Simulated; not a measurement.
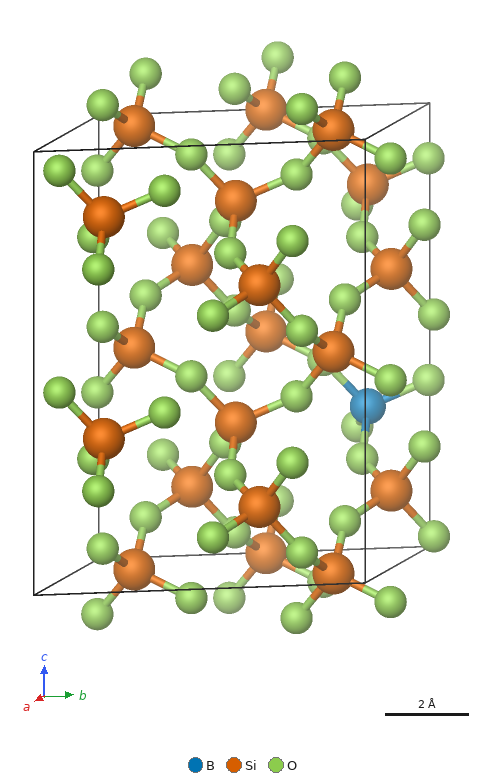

Fig. 1: The structure as given in the input (ball-and-stick view of the cell of the calculation, seen slightly off an axis; bonded neighbours outside the cell are drawn too). Near neighbours in the crystal (not all of them lie inside the picture): B has 4 O at 1.61 Å; Si has 4 O at 1.61 Å; O has 1 B at 1.61 Å and 1 Si at 1.61 Å; O has 2 Si at 1.61 Å.

Si₁₇BO₃₆ (charge −1): geometry relaxation (part 1 of 5)

The run: geometry relaxation of Si₁₇BO₃₆ (defect cell, 54 atoms in the cell, total charge −1). Method and program: DFT, PBE, plane-wave PAW, default files, scalar-relativistic, frozen cores, no spin polarisation.

The structure derives from an entry of the Crystallography Open Database. It belongs to a series of runs on one base structure; here: B on a Si site, charge -1, ions relaxed.

The program's output
```
Warning: output.stress: scf.convergence.dr2_threshold = 1e-7 eV (the SCF's general default) is looser than the 5.4e-9 eV advised for a printed stress (1e-10 eV for each atom of the cell: 54). What an SCF threshold leaves in a stress goes as its square root, and in the free energy as the threshold itself, and one threshold admits the most on a small cell: of the crystals measured, under no hybrid functional and no lock of the moments, on runs that ended without the residual-converged pass, on stresses that held no estimate of that error, the worst erred by over 100 MPa in a component at 1e-7 eV an atom and by under 5 at 1e-10. Every solve of this run answers to scf.convergence.dr2_threshold, and the tensor of one is reported: a single SCF on the reported geometry and on this run's grids (its basis.xc_grid and basis.ecutrho_ratio typed), with scf.convergence.dr2_threshold at 5.4e-9 eV or tighter, prints it and tightens no other solve. Else set scf.convergence.dr2_threshold to 5.4e-9 eV or tighter. The threshold is an SCF's pass mark: one that does not reach it within its budget of iterations ends unconverged, or closes short of it on a stop that the run arms, and scf.convergence.dr2_threshold's page says what that costs each kind of run
Engine: dft, x86_64-unknown-linux-gnu
Pseudopotentials: kind: paw
Pseudopotential: B, paw, valence charge 3, recommended cutoff 420 eV (normal), B.paw
Pseudopotential: Si, paw, valence charge 4, recommended cutoff 420 eV (normal), Si.paw
Pseudopotential: O, paw, valence charge 6, recommended cutoff 420 eV (normal), O.paw
Functional definition: PBE
  parameter kappa = 0.804
  parameter beta = 0.06672455060314922
  exchange = pbe_x(kappa = kappa, mu = beta*pi^2/3)
  correlation = pbe_c(beta = beta)
Crystal: 54 atoms, lattice volume = 679.263 Å³
Basis set: ecut = 420 eV, 13303 PW (Γ), exchange–correlation on 120×120×150 points (8 copies of the dense FFT grid, shifted against one another)
Bands: 198, of which v1, the nominal top of the filled ones, is band 144 counted from 1 (143 counted from 0)
Symmetry: 2 space group operations
Space group: C2 (ITA 5), of the structure as read, at distance tolerance 8.8e-5 Å
k-points: 8 of 18 (time reversal used)
Non-local potential: B, projectors of the file, l = 0: 2, l = 1: 2, l = 2: 1
Non-local potential: Si, projectors of the file, l = 0: 2, l = 1: 2, l = 2: 2
Non-local potential: O, projectors of the file, l = 0: 2, l = 1: 2, l = 2: 1
PAW form: soft (Blöchl's): semilocal exchange-correlation on the pseudo side does not see the compensation charge
PAW one-centre angular grid: B, 110 points (default); XC on 64 Gauss nodes
PAW one-centre angular grid: Si, 110 points (default); XC on 64 Gauss nodes
PAW one-centre angular grid: O, 110 points (default); XC on 64 Gauss nodes
Initial density: superposition of atomic densities (neutral atoms scaled as one to the charged cell's electrons: chi_scale 0, normalization atom), corrected by the library's trained network
Initial wavefunctions: pseudopotential atomic-orbital guess
Functional: x = pbe(κ = 0.804, μ = 0.2195149727645171), c = pbe(β = 0.06672455060314922)
SCF iter   1: F=—  HF=-31444.574759 eV  |F-HF|=—  |Δ(HF+E_count)|=         —  Δρ=7.16e-3  dr2=2.83e-1  ethr=1.77e-3  ⟨swp⟩=6.1  Hψ=7098  notcnv=0  defer=209
preconditioner: auto → Resta (q_TF=auto, 2.365 Å⁻¹)  ε∞=3.1  [insulator: Δε(μ)=4.780 eV  Ē_g=16.839 eV  σ=0.010 eV  W_gap=1.00  n_scr=158 (ndim 8)  ℏωp=24.2 eV  f_vac=0.118  D(μ)=0.00/eV (n_scr^D=0)  ε∞_Penn≈3.1]
SCF iter   2: F=—  HF=-31444.505860 eV  |F-HF|=—  |Δ(HF+E_count)|=   6.89e-2  Δρ=1.24e-3  dr2=1.35e-2  ethr=9.84e-5  ⟨swp⟩=2.4  Hψ=2726  notcnv=0  defer=381
SCF iter   3: F=—  HF=-31444.507017 eV  |F-HF|=—  |Δ(HF+E_count)|=   1.16e-3  Δρ=6.71e-4  dr2=4.73e-3  ethr=4.70e-6  ⟨swp⟩=2.2  Hψ=2126  notcnv=0  defer=381
SCF iter   4: F=—  HF=-31444.506052 eV  |F-HF|=—  |Δ(HF+E_count)|=   9.64e-4  Δρ=1.57e-4  dr2=1.83e-4  ethr=1.64e-6  ⟨swp⟩=2.0  Hψ=2150  notcnv=0  defer=381
SCF iter   5: F=—  HF=-31444.506159 eV  |F-HF|=—  |Δ(HF+E_count)|=   1.07e-4  Δρ=1.21e-4  dr2=7.71e-5  ethr=6.36e-8  ⟨swp⟩=2.9  Hψ=2163  notcnv=0  defer=381
SCF iter   6: F=-31444.506164 eV  HF=-31444.506161 eV  |F-HF|=3.76e-6  |Δ(HF+E_count)|=   1.34e-6  Δρ=2.26e-5  dr2=2.44e-6  ethr=3.47e-9  ⟨swp⟩=4.0  Hψ=5952  notcnv=0
SCF 1 converged in 6 iterations: F = -31444.506164 eV  dr2 = 2.44e-6
  greatest PAW one-centre occupation: 0.864 electrons in one spin orbital (limit 2), on the O atom at site 44 (counted from 0), in its partial waves of l = 0
relax step   1: F+E_penalty+E_count = -31444.50616428 eV  Δ(F+E_penalty+E_count) = +0.000e0 eV  max|allowed force component| = 2.015e0 eV/Å  Δτ_max = 0.0000 Å  (6 SCF iters, dr2 threshold 1.00e-5 eV, accepted)
Initial density: handed on by an earlier stage of this run
Initial wavefunctions: those handed on with the density
iter 1 solved again at ethr=1.39e-4 eV; its pass at ethr=3.10e-3 eV (dr2=4.01e-1 eV) is discarded
SCF iter   1: F=—  HF=-31445.736259 eV  |F-HF|=—  |Δ(HF+E_count)|=         —  Δρ=9.27e-3  dr2=4.04e-1  ethr=1.39e-4  ⟨swp⟩=1.6  Hψ=5383  notcnv=0  defer=384
preconditioner: auto → Resta (q_TF=auto, 2.365 Å⁻¹)  ε∞=3.1  [insulator: Δε(μ)=4.836 eV  Ē_g=16.869 eV  σ=0.010 eV  W_gap=1.00  n_scr=158 (ndim 8)  ℏωp=24.2 eV  f_vac=0.110  D(μ)=0.00/eV (n_scr^D=0)  ε∞_Penn≈3.1]
SCF iter   2: F=—  HF=-31445.650995 eV  |F-HF|=—  |Δ(HF+E_count)|=   8.53e-2  Δρ=4.15e-3  dr2=6.43e-2  ethr=1.39e-4  ⟨swp⟩=2.5  Hψ=2148  notcnv=0  defer=384
SCF iter   3: F=—  HF=-31445.643314 eV  |F-HF|=—  |Δ(HF+E_count)|=   7.68e-3  Δρ=1.61e-3  dr2=1.05e-2  ethr=2.23e-5  ⟨swp⟩=2.9  Hψ=2663  notcnv=0  defer=384
SCF iter   4: F=—  HF=-31445.642520 eV  |F-HF|=—  |Δ(HF+E_count)|=   7.94e-4  Δρ=3.89e-4  dr2=1.13e-3  ethr=3.63e-6  ⟨swp⟩=2.1  Hψ=2145  notcnv=0  defer=384
SCF iter   5: F=—  HF=-31445.642644 eV  |F-HF|=—  |Δ(HF+E_count)|=   1.24e-4  Δρ=9.46e-5  dr2=5.95e-5  ethr=3.94e-7  ⟨swp⟩=2.1  Hψ=1924  notcnv=0  defer=384
SCF iter   6: F=-31445.642659 eV  HF=-31445.642675 eV  |F-HF|=1.60e-5  |Δ(HF+E_count)|=   3.16e-5  Δρ=7.15e-5  dr2=2.54e-5  ethr=2.06e-8  ⟨swp⟩=4.0  Hψ=4784  notcnv=0
SCF 2 converged in 6 iterations: F = -31445.642659 eV  dr2 = 2.54e-5
[... from here on the iterations of each SCF are left out, up to the last one ...]
relax step   2: F+E_penalty+E_count = -31445.64265931 eV  Δ(F+E_penalty+E_count) = -1.136e0 eV  max|allowed force component| = 1.240e0 eV/Å  Δτ_max = 0.0873 Å  (6 SCF iters, dr2 threshold 1.00e-4 eV, accepted)
preconditioner: auto → Resta (q_TF=auto, 2.365 Å⁻¹)  ε∞=3.1  [insulator: Δε(μ)=4.976 eV  Ē_g=16.793 eV  σ=0.010 eV  W_gap=1.00  n_scr=158 (ndim 8)  ℏωp=24.2 eV  f_vac=0.108  D(μ)=0.00/eV (n_scr^D=0)  ε∞_Penn≈3.1]
SCF 3 converged in 6 iterations: F = -31446.029834 eV  dr2 = 2.82e-5
relax step   3: F+E_penalty+E_count = -31446.02983368 eV  Δ(F+E_penalty+E_count) = -3.872e-1 eV  max|allowed force component| = 5.923e-1 eV/Å  Δτ_max = 0.0906 Å  (6 SCF iters, dr2 threshold 9.62e-5 eV, accepted)
preconditioner: auto → Resta (q_TF=auto, 2.365 Å⁻¹)  ε∞=3.1  [insulator: Δε(μ)=4.991 eV  Ē_g=16.770 eV  σ=0.010 eV  W_gap=1.00  n_scr=158 (ndim 8)  ℏωp=24.2 eV  f_vac=0.107  D(μ)=0.00/eV (n_scr^D=0)  ε∞_Penn≈3.1]
SCF 4 converged in 5 iterations: F = -31446.046149 eV  dr2 = 2.10e-5
relax step   4: F+E_penalty+E_count = -31446.04614928 eV  Δ(F+E_penalty+E_count) = -1.632e-2 eV  max|allowed force component| = 5.483e-1 eV/Å  Δτ_max = 0.0729 Å  (5 SCF iters, dr2 threshold 8.00e-5 eV, accepted)
preconditioner: auto → Resta (q_TF=auto, 2.365 Å⁻¹)  ε∞=3.1  [insulator: Δε(μ)=5.038 eV  Ē_g=16.772 eV  σ=0.010 eV  W_gap=1.00  n_scr=158 (ndim 8)  ℏωp=24.2 eV  f_vac=0.105  D(μ)=0.00/eV (n_scr^D=0)  ε∞_Penn≈3.1]
SCF 5 converged in 5 iterations: F = -31446.088825 eV  dr2 = 4.23e-6
relax step   5: F+E_penalty+E_count = -31446.08882527 eV  Δ(F+E_penalty+E_count) = -4.268e-2 eV  max|allowed force component| = 1.445e-1 eV/Å  Δτ_max = 0.0368 Å  (5 SCF iters, dr2 threshold 6.86e-5 eV, accepted)
preconditioner: auto → Resta (q_TF=auto, 2.365 Å⁻¹)  ε∞=3.1  [insulator: Δε(μ)=5.033 eV  Ē_g=16.759 eV  σ=0.010 eV  W_gap=1.00  n_scr=158 (ndim 8)  ℏωp=24.2 eV  f_vac=0.105  D(μ)=0.00/eV (n_scr^D=0)  ε∞_Penn≈3.1]
SCF 6 converged in 6 iterations: F = -31446.093960 eV  dr2 = 1.83e-7
relax step   6: F+E_penalty+E_count = -31446.09395991 eV  Δ(F+E_penalty+E_count) = -5.135e-3 eV  max|allowed force component| = 2.403e-2 eV/Å  Δτ_max = 0.0121 Å  (6 SCF iters, dr2 threshold 1.45e-6 eV, accepted)
SCF iter   1: F=—  HF=-31446.095581 eV  |F-HF|=—  |Δ(HF+E_count)|=         —  Δρ=2.53e-4  dr2=2.87e-4  ethr=1.16e-6  ⟨swp⟩=3.0  Hψ=3234  notcnv=0  defer=382
preconditioner: auto → Resta (q_TF=auto, 2.365 Å⁻¹)  ε∞=3.1  [insulator: Δε(μ)=5.022 eV  Ē_g=16.761 eV  σ=0.010 eV  W_gap=1.00  n_scr=158 (ndim 8)  ℏωp=24.2 eV  f_vac=0.104  D(μ)=0.00/eV (n_scr^D=0)  ε∞_Penn≈3.1]
SCF iter   2: F=—  HF=-31446.095514 eV  |F-HF|=—  |Δ(HF+E_count)|=   6.74e-5  Δρ=1.33e-4  dr2=8.22e-5  ethr=9.96e-8  ⟨swp⟩=2.1  Hψ=1948  notcnv=0  defer=382
SCF iter   3: F=—  HF=-31446.094090 eV  |F-HF|=—  |Δ(HF+E_count)|=   1.42e-3  Δρ=5.14e-5  dr2=1.20e-5  ethr=2.86e-8  ⟨swp⟩=2.0  Hψ=2155  notcnv=0  defer=382
SCF iter   4: F=—  HF=-31446.094087 eV  |F-HF|=—  |Δ(HF+E_count)|=   2.84e-6  Δρ=1.15e-5  dr2=5.35e-7  ethr=4.16e-9  ⟨swp⟩=2.1  Hψ=2264  notcnv=0  defer=382
SCF iter   5: F=-31446.094087 eV  HF=-31446.094087 eV  |F-HF|=5.25e-8  |Δ(HF+E_count)|=   2.10e-7  Δρ=4.32e-6  dr2=9.57e-8  ethr=3.47e-11  ⟨swp⟩=5.0  Hψ=5009  notcnv=0
SCF 7 converged in 5 iterations: F = -31446.094087 eV  dr2 = 9.57e-8
relax step   7: F+E_penalty+E_count = -31446.09408729 eV  Δ(F+E_penalty+E_count) = -1.274e-4 eV  max|allowed force component| = 6.360e-3 eV/Å  Δτ_max = 0.0029 Å  (5 SCF iters, accepted)
```

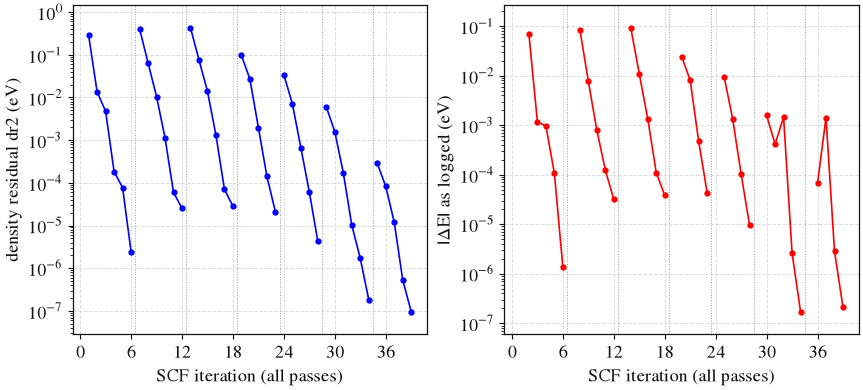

Fig. 2: Convergence of the self-consistent field: density residual dr2 and size of the energy change against the SCF iteration. The dotted lines part the SCF passes of the relaxation: geometry steps, rejected trials and re-solves on a re-selected basis. The 7 passes take 5 to 6 iterations each, 39 in all.

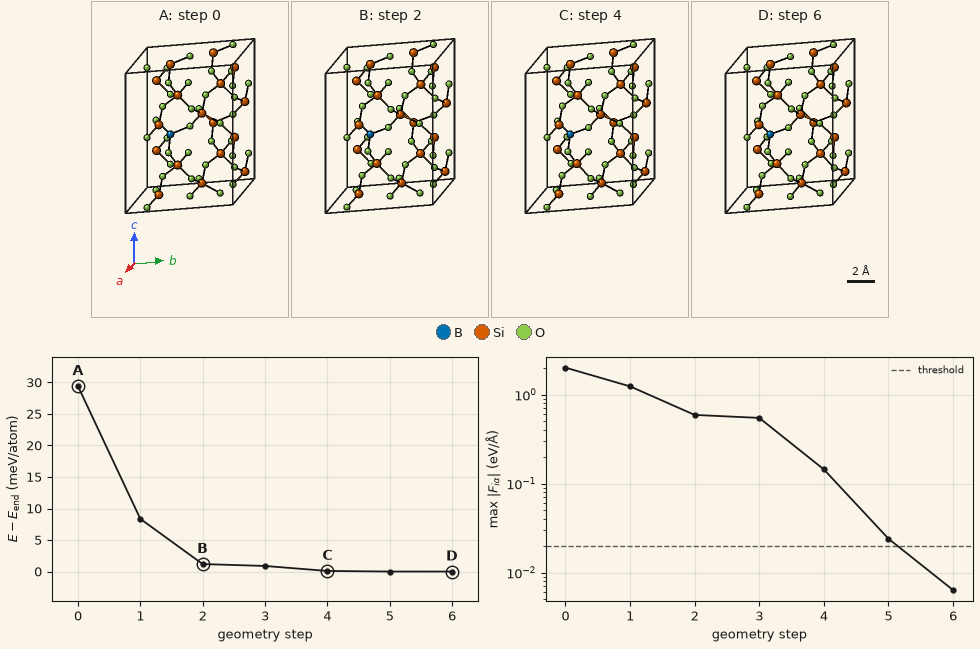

Fig. 3: Frames of the relaxation (ball-and-stick view of the cell of the calculation (origin shifted), seen slightly off an axis) above the curves, on which the letters mark them (the first geometry is step 0 here and step 1 in the log).

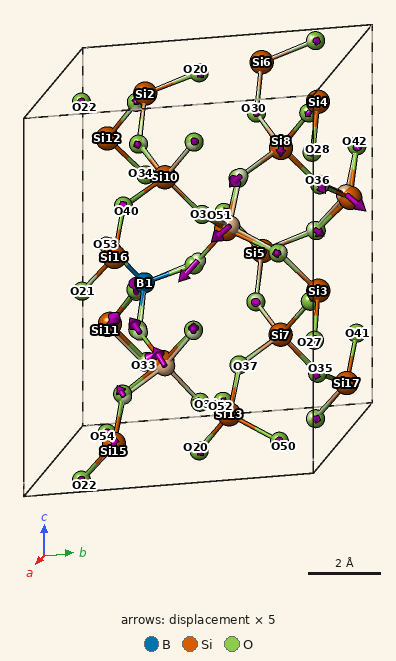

Fig. 4: Start (faint) and end (solid) with the displacements as pink arrows, magnified 5 times (ball-and-stick view of the cell of the calculation (origin shifted), seen slightly off an axis). Over 6 geometry steps the energy falls by 29.4 meV per atom. The largest force component goes from 2 to 0.0064 eV/Å. The largest moves, 0.17 Å, are those of O19 and O47. Largest moves by element: O 0.17 Å, Si 0.16 Å, B 0.03 Å. The lattice vectors keep their values. Among the contacts that change: B1–O19 1.607 → 1.477 Å, B1–O25 1.613 → 1.485 Å, Si11–O33 1.613 → 1.649 Å, Si11–O27 1.607 → 1.638 Å. Among the angles that change: O31–Si9–O39 108.8° → 104.3°, O32–Si14–O49 109.0° → 104.6°, O38–Si14–O49 110.5° → 106.6°. (Atoms are counted from 1 in the order of the input.)

```
NSCF: frozen V_eff on 8 k-points
the band table was solved once a step of the walk had ended and its energy, with any forces and stress, was formed, with the checks that follow a solve (8629 applications of the Hamiltonian). They found nothing against the state; the energy, forces and stress were not computed again (output.eigenvalues in the input reference)
SCF converged after 5 iterations
Free energy (F): -31446.094087 eV
Harris-Foulkes:  -31446.094087 eV  (|F-HF|=5.25e-8)
Internal energy: -31446.094087 eV  (E = F + TS)
E sigma→0 (E₀):  -31446.094087 eV
Fermi energy:    5.747813 eV
--- Per-component energies (eV) ---
  E_band       = -1232.837405
  E_kinetic    = 7245.800958
  E_local      = -17601.481082  (includes V_loc(G=0)·N_el)
  E_nonlocal   = 2149.439431
  E_hartree    = 6307.081231
  E_xc         = -3657.912815
  E_vxc        = -4264.582686  (∫ρ·V_xc dr)
  E_paw        = -14525.889792  (= ΣΔE_a)
  E_vpaw       = -1376.289468  (= ΣTr[D̂ρ^β])
  E_aug_tail   = 0.093200  (compensation charges beyond the density's cutoff)
  E_ewald      = -11363.225219
  E_smearing   = -0.000000  (= −TS)
  E_closure    = -0.000000  (closes the sum)
  E_deformation_potential = -11.747407  (in the stress; not in F)
  Σ components = -31446.094087   (vs F -31446.094087, Δ=0.00e0)
--- Forces (eV/Å), atoms counted from 1 ---
  atom   1  B      0.00507862    -0.00000000     0.00000000
  atom   2  Si     0.00141671    -0.00000000     0.00000000
  atom   3  Si    -0.00119051     0.00000000     0.00000000
  atom   4  Si    -0.00111290    -0.00000000     0.00000000
  atom   5  Si    -0.00267509     0.00000000     0.00000000
  atom   6  Si    -0.00074042     0.00000000     0.00000000
  atom   7  Si    -0.00101160     0.00049936    -0.00206494
  atom   8  Si    -0.00410866    -0.00048266     0.00317522
  atom   9  Si     0.00074995    -0.00049912    -0.00107156
  atom  10  Si    -0.00066167    -0.00109657     0.00373866
  atom  11  Si     0.00307215    -0.00004415    -0.00512907
  atom  12  Si     0.00165162    -0.00093922     0.00379932
  atom  13  Si     0.00165162     0.00093922    -0.00379932
  atom  14  Si     0.00307215     0.00004415     0.00512907
  atom  15  Si    -0.00410866     0.00048266    -0.00317522
  atom  16  Si    -0.00101160    -0.00049936     0.00206494
  atom  17  Si    -0.00066167     0.00109657    -0.00373866
  atom  18  Si     0.00074995     0.00049912     0.00107156
  atom  19  O     -0.00327336     0.00636011     0.00349920
  atom  20  O     -0.00068376     0.00066860     0.00044493
  atom  21  O      0.00087991     0.00032124     0.00008985
  atom  22  O      0.00155215     0.00108366     0.00054360
  atom  23  O     -0.00035229    -0.00158499    -0.00170020
  atom  24  O     -0.00006833     0.00016461     0.00118745
  atom  25  O     -0.00279686    -0.00551292     0.00613549
  atom  26  O      0.00010392    -0.00012062    -0.00083963
  atom  27  O      0.00091160     0.00124028     0.00023271
  atom  28  O     -0.00033668     0.00121790    -0.00212501
  atom  29  O      0.00176724    -0.00004571    -0.00081857
  atom  30  O      0.00096657    -0.00004815    -0.00102565
  atom  31  O     -0.00001268    -0.00012182     0.00216133
  atom  32  O     -0.00279690     0.00190204    -0.00318031
  atom  33  O      0.00235061     0.00125798     0.00301705
  atom  34  O      0.00028067     0.00082535    -0.00141740
  atom  35  O      0.00163676     0.00018961     0.00084759
  atom  36  O     -0.00021717     0.00058930    -0.00086427
  atom  37  O      0.00028067    -0.00082535     0.00141740
  atom  38  O      0.00235061    -0.00125798    -0.00301705
  atom  39  O     -0.00021717    -0.00058930     0.00086427
  atom  40  O      0.00163676    -0.00018961    -0.00084759
  atom  41  O     -0.00279690    -0.00190204     0.00318031
  atom  42  O     -0.00001268     0.00012182    -0.00216133
  atom  43  O      0.00087991    -0.00032124    -0.00008985
  atom  44  O      0.00155215    -0.00108366    -0.00054360
  atom  45  O     -0.00035229     0.00158499     0.00170020
  atom  46  O     -0.00006833    -0.00016461    -0.00118745
  atom  47  O     -0.00327336    -0.00636011    -0.00349920
  atom  48  O     -0.00068376    -0.00066860    -0.00044493
  atom  49  O      0.00091160    -0.00124028    -0.00023271
  atom  50  O     -0.00033668    -0.00121790     0.00212501
  atom  51  O      0.00176724     0.00004571     0.00081857
  atom  52  O      0.00096657     0.00004815     0.00102565
  atom  53  O     -0.00279686     0.00551292    -0.00613549
  atom  54  O      0.00010392     0.00012062     0.00083963
  max |Σ_I F_I| component: 1.72e-5 eV/Å
--- Stress (GPa, compression-positive) ---
        1.294151      -0.000000       0.000000
       -0.000000       0.634853      -0.006734
        0.000000      -0.006721       1.002545
  P = ⅓ Tr σ = 0.9772 GPa (9.772 kbar)
```

The run behind this (54 atoms in its input) took 1.9 min (wall time) on 4 threads of Intel Xeon Platinum 8488C (Sapphire Rapids), with a peak memory of 3.3 GiB. Launch command: `dft run input.yaml --threads 4 --pin off --max-ram 8192MiB --backend cpu --events-out ev --progress --plain --runs-dir out`. The host was shared, and the program was a development build.
